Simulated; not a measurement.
# Relaxation around Sc on the Ba site in BaO

Sc on the Ba site in BaO, a crystal with space group Fm3̄m: charge state −1, in a supercell of 54 atoms whose total spin moment was set to 2 μB. The atoms were relaxed with r²SCAN.

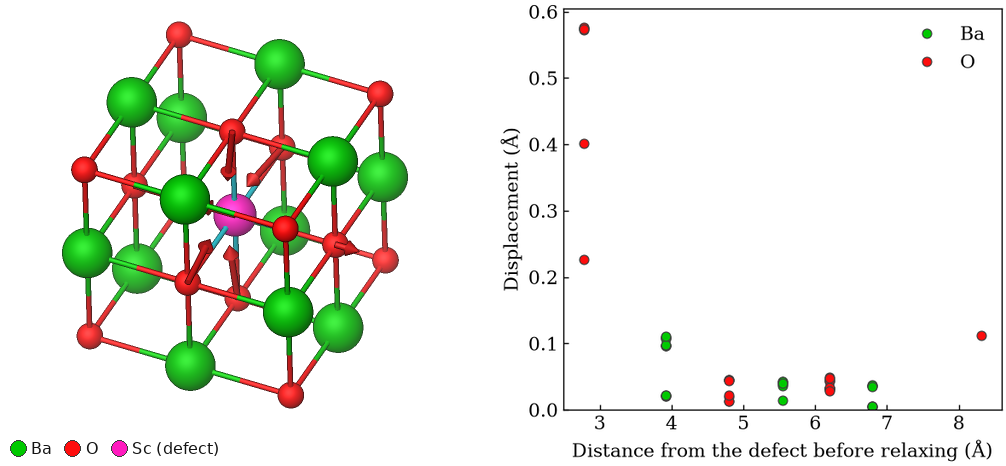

Left: the surroundings of the defect before relaxing, with arrows 3 times as long as the displacements. Right: how far each other atom moves.

The nearest neighbours of the Sc atom are six O. Some of them move toward it and others away: O from 2.77 Å to 2.03–3.34 Å. Sc itself leaves the site's centre by 0.34 Å. The largest displacement of another atom is 0.58 Å; beyond 5.9 Å, half the shortest distance between a defect and its periodic image, no atom moves by more than 0.12 Å.

Measured cost: 17 min on 4 threads of Arm Neoverse V1, shared host (relaxation of atoms, r2SCAN, spin-polarised, Ba26ScO27, 54 atoms, charge -1, k-mesh 1×1×1, cutoff 500 eV).
